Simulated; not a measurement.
# WS₂: single-point calculation

The run: single-point calculation of WS₂ (P6₃/mmc, 6 atoms in the cell). Method and program: DFT, PBE, paw_fr, spin-orbit coupling.

The structure derives from a Materials Project entry. Figures and captions count atoms from 1; the log counts them from 0 in places.

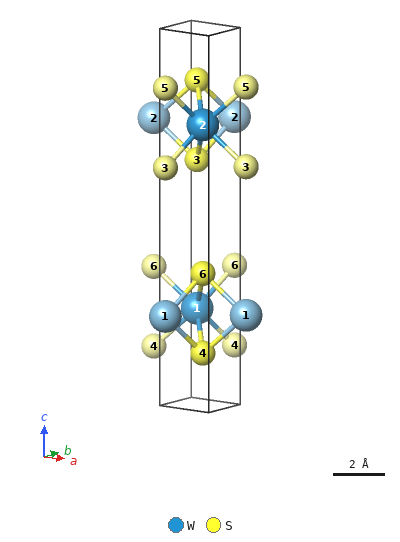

Fig. 1: The structure as given in the input (ball-and-stick view of the cell of the calculation, seen slightly off an axis; neighbours outside the cell are drawn fainter; atoms are numbered from 1 in the order of the input). Near neighbours in the crystal (not all of them lie inside the picture): W has 6 S at 2.42 Å; S has 3 W at 2.42 Å.

**The input**
```yaml
crystal:
  lattice:
    - [3.187775174, 2.9e-09, 0.0]
    - [-1.5938875895, 2.7606942808, 0.0]
    - [0.0, 0.0, 14.8712784403]
  atoms:
    - { symbol: W, position: [0.3333333333, 0.6666666667, 0.25] }
    - { symbol: W, position: [0.6666666667, 0.3333333333, 0.75] }
    - { symbol: S, position: [0.3333333333, 0.6666666667, 0.6443541067] }
    - { symbol: S, position: [0.6666666667, 0.3333333333, 0.1443541067] }
    - { symbol: S, position: [0.3333333333, 0.6666666667, 0.8556458933] }
    - { symbol: S, position: [0.6666666667, 0.3333333333, 0.3556458933] }
basis:
  ecutwfc: 420
  xc_grid: 3
kpoints:
  mp_grid: { grid: [12, 12, 2] }
hamiltonian:
  xc: pbe
  pseudopotentials: { kind: paw_fr }
scf:
  occupations: { method: gaussian, width: 0.02 }
output:
  forces: true
  eigenvalues: true
  stress: true
magnetization:
  noncollinear: true
  spin_orbit: true
```

Command:
```bash
dft run input.yaml --threads 4 --pin off --max-ram 8192MiB --backend cpu --events-out ev --progress --plain --runs-dir out
```

**What the program printed**
```
Engine: dft, x86_64-unknown-linux-gnu
Pseudopotentials: kind: paw_fr
Pseudopotential: W, paw_fr, valence charge 14, recommended cutoff 420 eV (normal), W.paw#standard-fr
Pseudopotential: S, paw_fr, valence charge 6, recommended cutoff 420 eV (normal), S.paw#standard-fr
Functional definition: PBE
  parameter kappa = 0.804
  parameter beta = 0.06672455060314922
  exchange = pbe_x(kappa = kappa, mu = beta*pi^2/3)
  correlation = pbe_c(beta = beta)
non-collinear run that drives no moment, with spin-orbit: no starting moment large enough to seed its density (crystal.atoms[].spin), no starting occupations that ask for one, no magnetisation constraint and no magnetic field, so the semilocal B_xc is pinned to zero
Crystal: 6 atoms, lattice volume = 130.874 Å³
Basis set: ecut = 420 eV, 2593 PW (Γ), exchange–correlation on 72×72×300 points (27 copies of the dense FFT grid, shifted against one another)
Bands: 64, of which v1, the nominal top of the filled ones, is band 52 counted from 1 (51 counted from 0)
Symmetry: 24 space group operations + 24 with time reversal
Magnetic group: BNS 194.264 (UNI 1494), of the structure as read, at distance tolerance 5.1e-5 Å
k-points: 38 of 288
Projection manifold: j_resolved (fully-relativistic pseudo-atomic orbitals)
Non-local potential: W, projectors of the file, l = 0: 3, l = 1: 4, l = 2: 4, l = 3: 2
Non-local potential: S, projectors of the file, l = 0: 2, l = 1: 4, l = 2: 4
PAW form: soft (Blöchl's): semilocal exchange-correlation on the pseudo side does not see the compensation charge
PAW one-centre angular grid: W, 590 points (default); XC on 64 Gauss nodes
PAW one-centre angular grid: S, 110 points (default); XC on 64 Gauss nodes
Initial density: superposition of atomic densities (chi_scale 0.1, normalization cell, long waves kept (reshape's long-wave potential 0.07 eV rms))
Initial wavefunctions: pseudopotential atomic-orbital guess
Functional: x = pbe(κ = 0.804, μ = 0.2195149727645171), c = pbe(β = 0.06672455060314922)
SCF iter   1: F=—  HF=-24432.886761 eV  |F-HF|=—  |Δ(HF+E_count)|=         —  Δρ=3.71e-2  dr2=2.84e0  dr2_m=0.00e0 (ungated)  ethr=3.10e-3  |M|=0.00e0 ∫|m|=0.00e0 μB  |m|>n=0.0e0 m-floor=0.0e0 τ_xc=0.0e0  β_m=0.30  ⟨swp⟩=7.6  Hψ=6344  notcnv=0
preconditioner: auto → Resta (q_TF=auto, 2.339 Å⁻¹)  ε∞=6.3  [insulator: Δε(μ)=1.272 eV  Ē_g=8.457 eV  σ=0.020 eV  W_gap=1.00  n_scr=28 (ndim 8)  ℏωp=19.5 eV  f_vac=0.162  D(μ)=0.00/eV (n_scr^D=0)  ε∞_Penn≈6.3]
spin=Noncollinear: Resta preconditioning applied to the charge; magnetization (m_x, m_y, m_z) channels mix plain (no charge-response kernel on spin).
SCF iter   2: F=—  HF=-24432.491828 eV  |F-HF|=—  |Δ(HF+E_count)|=   3.95e-1  Δρ=2.71e-2  dr2=1.59e0  dr2_m=0.00e0 (ungated)  ethr=3.10e-3  |M|=0.00e0 ∫|m|=0.00e0 μB  |m|>n=0.0e0 m-floor=0.0e0 τ_xc=0.0e0  β_m=0.65  ⟨swp⟩=1.2  Hψ=1423  notcnv=0  defer=36
SCF iter   3: F=—  HF=-24432.100433 eV  |F-HF|=—  |Δ(HF+E_count)|=   3.91e-1  Δρ=5.75e-3  dr2=7.18e-2  dr2_m=0.00e0 (ungated)  ethr=3.06e-3  |M|=0.00e0 ∫|m|=0.00e0 μB  |m|>n=0.0e0 m-floor=0.0e0 τ_xc=0.0e0  β_m=0.73  ⟨swp⟩=2.5  Hψ=1819  notcnv=0  defer=40
SCF iter   4: F=—  HF=-24432.093767 eV  |F-HF|=—  |Δ(HF+E_count)|=   6.67e-3  Δρ=2.46e-3  dr2=2.59e-2  dr2_m=0.00e0 (ungated)  ethr=1.38e-4  |M|=0.00e0 ∫|m|=0.00e0 μB  |m|>n=0.0e0 m-floor=0.0e0 τ_xc=0.0e0  β_m=0.81  ⟨swp⟩=2.3  Hψ=2006  notcnv=0  defer=228
SCF iter   5: F=—  HF=-24432.093855 eV  |F-HF|=—  |Δ(HF+E_count)|=   8.83e-5  Δρ=8.77e-4  dr2=5.69e-3  dr2_m=0.00e0 (ungated)  ethr=4.98e-5  |M|=0.00e0 ∫|m|=0.00e0 μB  |m|>n=0.0e0 m-floor=0.0e0 τ_xc=0.0e0  β_m=0.91  ⟨swp⟩=2.4  Hψ=1726  notcnv=0  defer=228
SCF iter   6: F=—  HF=-24432.094061 eV  |F-HF|=—  |Δ(HF+E_count)|=   2.06e-4  Δρ=2.58e-4  dr2=3.33e-4  dr2_m=0.00e0 (ungated)  ethr=1.09e-5  |M|=0.00e0 ∫|m|=0.00e0 μB  |m|>n=0.0e0 m-floor=0.0e0 τ_xc=0.0e0  β_m=0.95  ⟨swp⟩=2.0  Hψ=1713  notcnv=0  defer=228
SCF iter   7: F=—  HF=-24432.094291 eV  |F-HF|=—  |Δ(HF+E_count)|=   2.30e-4  Δρ=7.56e-5  dr2=1.58e-5  dr2_m=0.00e0 (ungated)  ethr=6.40e-7  |M|=0.00e0 ∫|m|=0.00e0 μB  |m|>n=0.0e0 m-floor=0.0e0 τ_xc=0.0e0  β_m=0.98  ⟨swp⟩=2.0  Hψ=1667  notcnv=0  defer=228
SCF iter   8: F=—  HF=-24432.094118 eV  |F-HF|=—  |Δ(HF+E_count)|=   1.73e-4  Δρ=1.72e-5  dr2=7.99e-7  dr2_m=0.00e0 (ungated)  ethr=3.04e-8  |M|=0.00e0 ∫|m|=0.00e0 μB  |m|>n=0.0e0 m-floor=0.0e0 τ_xc=0.0e0  β_m=0.99  ⟨swp⟩=2.2  Hψ=1856  notcnv=0  defer=228
SCF iter   9: F=-24432.094119 eV  HF=-24432.094119 eV  |F-HF|=1.55e-8  |Δ(HF+E_count)|=   6.79e-7  Δρ=2.56e-6  dr2=1.19e-8  dr2_m=0.00e0 (ungated)  ethr=1.92e-10  |M|=0.00e0 ∫|m|=0.00e0 μB  |m|>n=0.0e0 m-floor=0.0e0 τ_xc=0.0e0  ⟨swp⟩=13.5  Hψ=6328  notcnv=0
SCF 1 converged in 9 iterations: F = -24432.094119 eV  dr2 = 1.19e-8
  greatest PAW one-centre occupation: 1.000 electrons in one spin orbital (limit 2), on the W atom at site 1 (counted from 0), in its partial waves of l = 0
SCF converged after 9 iterations
Magnetization: |M| = 0.0000 μB,  M = (+0.0000, +0.0000, +0.0000) μB
Absolute magnetization: 0.0000 μB (∫|m|)
  site 0: m = (+0.0000, +0.0000, +0.0000) μB, |m| = 0.0000 μB  (R = 1.00 Å)
  site 1: m = (+0.0000, +0.0000, +0.0000) μB, |m| = 0.0000 μB  (R = 1.00 Å)
  site 2: m = (+0.0000, +0.0000, +0.0000) μB, |m| = 0.0000 μB  (R = 1.00 Å)
  site 3: m = (+0.0000, +0.0000, +0.0000) μB, |m| = 0.0000 μB  (R = 1.00 Å)
  site 4: m = (+0.0000, +0.0000, +0.0000) μB, |m| = 0.0000 μB  (R = 1.00 Å)
  site 5: m = (+0.0000, +0.0000, +0.0000) μB, |m| = 0.0000 μB  (R = 1.00 Å)
Free energy (F): -24432.094119 eV
Harris-Foulkes:  -24432.094119 eV  (|F-HF|=1.55e-8)
Internal energy: -24432.094119 eV  (E = F + TS)
E sigma→0 (E₀):  -24432.094119 eV
Fermi energy:    8.958461 eV
--- Per-component energies (eV) ---
  E_band       = -539.397822
  E_kinetic    = 1330.013581
  E_local      = -5417.815067  (includes V_loc(G=0)·N_el)
  E_nonlocal   = 104.776797
  E_hartree    = 2269.796980
  E_xc         = -922.797130
  E_vxc        = -828.596572  (∫ρ·V_xc dr)
  E_paw        = -19567.418209  (= ΣΔE_a)
  E_vpaw       = -267.366572  (= ΣTr[D̂ρ^β])
  E_aug_tail   = -0.000122  (compensation charges beyond the density's cutoff)
  E_ewald      = -2228.650948
  E_smearing   = -0.000000  (= −TS)
  E_closure    = -0.000000  (closes the sum)
  Σ components = -24432.094119   (vs F -24432.094119, Δ=0.00e0)
--- Forces (eV/Å), atoms counted from 1 ---
  atom   1  W      0.00000000     0.00000000     0.00000000
  atom   2  W      0.00000000    -0.00000000    -0.00000000
  atom   3  S     -0.00000000     0.00000000     0.00270982
  atom   4  S      0.00000000    -0.00000000     0.00270982
  atom   5  S     -0.00000000     0.00000000    -0.00270982
  atom   6  S      0.00000000    -0.00000000    -0.00270982
  max |Σ_I F_I| component: 6.94e-18 eV/Å
--- Stress (GPa, compression-positive) ---
       -0.056091       0.000000       0.000000
        0.000000      -0.056091      -0.000000
        0.000000      -0.000000      -0.018837
  P = ⅓ Tr σ = -0.0437 GPa (-0.437 kbar)
--- Band table (eV; the first three rows and the last of 38) ---
  k-point 0: bands = ["-65.8464", "-65.8464", "-65.8464", "-65.8464", "-37.2499", "-37.2499", "-37.2499", "-37.2499", "-27.5212", "-27.5212", "-27.5212", "-27.5212", "-27.3798", "-27.3798", "-27.3797", "-27.3797", "-6.7690", "-6.7690", "-6.7533", "-6.7533", "-5.1561", "-5.1561", "-5.1224", "-5.1224", "1.5732", "1.5732", "1.7297", "1.7297", "4.9781", "4.9781", "4.9786", "4.9786", "5.2361", "5.2361", "5.2445", "5.2445", "5.5945", "5.5945", "6.1487", "6.1487", "6.2316", "6.2316", "6.2391", "6.2391", "6.4524", "6.4524", "6.4548", "6.4548", "7.7584", "7.7584", "8.1654", "8.1654", "10.7522", "10.7522", "10.7584", "10.7584", "10.7838", "10.7838", "10.7902", "10.7902", "11.0674", "11.0674", "11.0776", "11.0776"]
  k-point 1: bands = ["-65.8464", "-65.8464", "-65.8464", "-65.8464", "-37.2499", "-37.2499", "-37.2499", "-37.2499", "-27.5211", "-27.5211", "-27.5211", "-27.5211", "-27.3798", "-27.3798", "-27.3798", "-27.3798", "-6.7612", "-6.7612", "-6.7612", "-6.7612", "-5.1392", "-5.1392", "-5.1392", "-5.1392", "1.6492", "1.6492", "1.6492", "1.6492", "4.9783", "4.9783", "4.9783", "4.9783", "5.2418", "5.2418", "5.2418", "5.2418", "5.8443", "5.8443", "5.8443", "5.8443", "6.2375", "6.2375", "6.2375", "6.2375", "6.4536", "6.4536", "6.4536", "6.4536", "7.9889", "7.9889", "7.9889", "7.9889", "10.7553", "10.7553", "10.7553", "10.7553", "10.7870", "10.7870", "10.7870", "10.7870", "11.0734", "11.0734", "11.0734", "11.0734"]
  k-point 2: bands = ["-65.8453", "-65.8453", "-65.8453", "-65.8453", "-37.2540", "-37.2540", "-37.2540", "-37.2540", "-27.5237", "-27.5237", "-27.5237", "-27.5237", "-27.3974", "-27.3974", "-27.3974", "-27.3974", "-6.6561", "-6.6561", "-6.6404", "-6.6404", "-5.1137", "-5.1137", "-5.0812", "-5.0812", "1.7086", "1.7086", "1.8651", "1.8651", "4.7784", "4.7784", "4.7793", "4.7793", "5.2226", "5.2226", "5.2548", "5.2548", "5.3215", "5.3215", "5.6045", "5.6045", "6.1524", "6.1524", "6.1664", "6.1664", "6.4775", "6.4775", "6.6741", "6.6741", "7.7271", "7.7271", "8.0615", "8.0615", "10.5631", "10.5631", "10.6260", "10.6260", "10.7675", "10.7675", "10.8065", "10.8065", "10.9165", "10.9165", "10.9427", "10.9427"]
  k-point 37: bands = ["-65.8278", "-65.8278", "-65.8278", "-65.8278", "-37.3243", "-37.3243", "-37.3155", "-37.3155", "-27.6976", "-27.6976", "-27.6506", "-27.6506", "-27.5637", "-27.5637", "-27.5479", "-27.5479", "-4.4635", "-4.4635", "-4.2562", "-4.2562", "-4.2481", "-4.2481", "-4.2332", "-4.2332", "2.2117", "2.2117", "2.2634", "2.2634", "2.6256", "2.6256", "2.6646", "2.6646", "3.2997", "3.2997", "3.6342", "3.6342", "4.0076", "4.0076", "4.1134", "4.1134", "4.7327", "4.7327", "4.7862", "4.7862", "5.5574", "5.5574", "5.6274", "5.6274", "7.7533", "7.7533", "8.1831", "8.1831", "9.7334", "9.7334", "9.7629", "9.7629", "11.2719", "11.2719", "11.2855", "11.2855", "11.8443", "11.8443", "12.2398", "12.2398"]
```

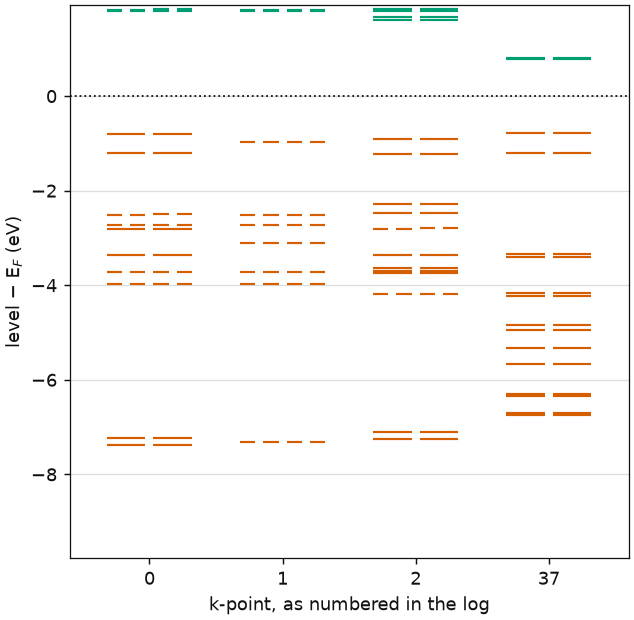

Fig. 2: Kohn–Sham levels near the Fermi level (dotted) at the few k-points that the log prints; levels within 0.02 eV of each other stand side by side. Among these points the highest filled and lowest empty levels are 1.55 eV apart, which is the gap on the mesh.

**Results in brief**

```tsv
quantity	value
outcome	converged
space group (tolerance 0.01 Å)	P6₃/mmc (194)
electrons treated	52
free energy	−24432.0941 eV
Fermi energy	8.958 eV
gap on the k-point mesh	1.55 eV
net moment of the cell	0.00 μB
integrated absolute moment	0.00 μB
pressure	−0.04 GPa
largest force (length of the vector)	0.003 eV/Å
hardware	4 threads of AMD EPYC (Zen 3), 189 GiB of memory available, shared host
wall time	31 s (CPU time 1.7 min)
peak memory	1.1 GiB
```

Settings chosen away from the usual ones: hamiltonian.pseudopotentials set to {"kind": "paw_fr"}; magnetization set to {"noncollinear": true, "spin_orbit": true}; basis.xc_grid set to 3.
